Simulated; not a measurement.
TiAl

```yaml
crystal:
  lattice:
    - [2.93480, 0.00000, 0.00000]
    - [0.00000, 2.93480, 0.00000]
    - [0.00000, 0.00000, 4.03870]
  atoms:
    - { symbol: Ti, position: [0.00000, 0.00000, 0.00000] }
    - { symbol: Al, position: [0.50000, 0.50000, 0.50000] }
```

Space group P4/mmm; computed pressure about −10 GPa in this cell; computed without spin polarisation.

The calculation used DFT PBEsol, scalar-relativistic, plane waves, PAW.

Core electrons are frozen (PAW), and the valence fields are smoothed inside the atomic spheres.

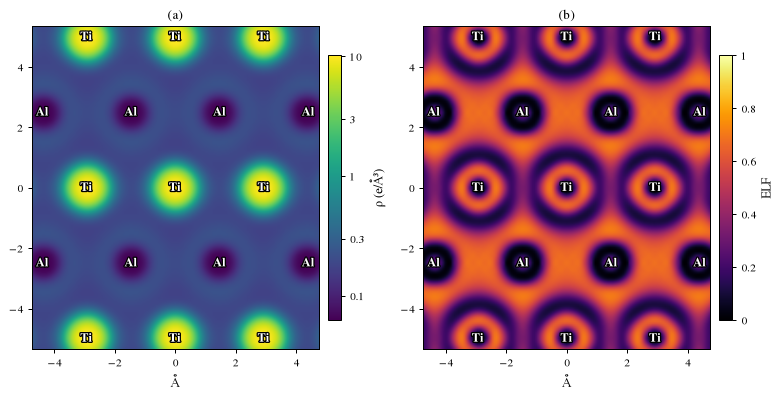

Figure 1. (a) valence electron density; (b) ELF on the (011̄) plane of the conventional cell.

What does the map show?

The section cuts through Ti and Al sites.
Ti–Al (2.90 Å): ρ at the midpoint is about 0.19 e/Å³; the ELF is about 0.35 at the midpoint.
Ti–Ti (2.93 Å): ρ at the midpoint is about 0.2 e/Å³; the ELF is about 0.35 at the midpoint.
Al–Al (2.93 Å): ρ is about 0.2 e/Å³ halfway; the ELF peaks at about 0.70 between the atoms.
Between the atoms the lowest density in this plane is 0.17 e/Å³.
The features right at Ti lie inside the PAW spheres, where the map follows smoothed inner orbitals and isn't to be read closely.

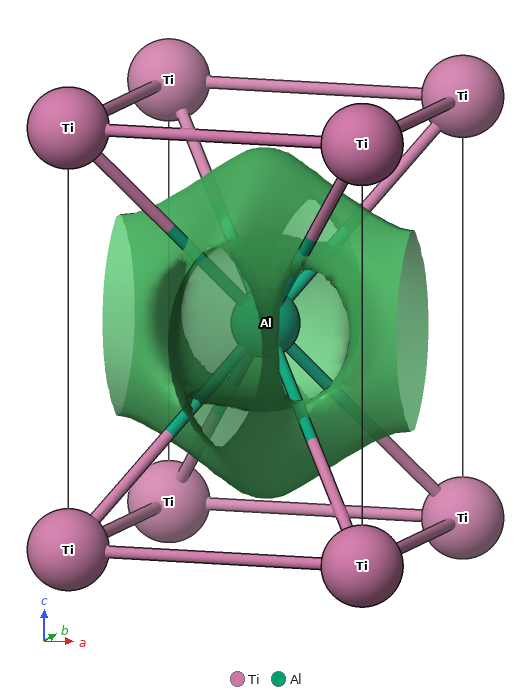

Figure 2. Isosurface of the ELF at 0.6 (green), seen slightly off an axis. Core shells and regions of very low density are left out. Sticks mark near contacts.

Describe the localisation domains.

At this value the surface marks out sheets that run through the cell in two directions, counted in one cell of 2 atoms. Any copies at cell faces, edges or corners count once.

Does the calculation make it a metal, or give it a gap?

It is metallic or semimetallic at this level of theory: no gap opens.

The PBEsol single point behind this (2 atoms in its input) took 5.3 s on one thread of Intel Xeon 6975P-C (Granite Rapids), with a peak memory of 0.5 GiB. Launch command: `dft run input.yaml --threads 1 --pin off --max-ram 2048MiB --backend cpu --events-out ev --progress --plain --runs-dir out`. The host was shared, and the program was a development build.
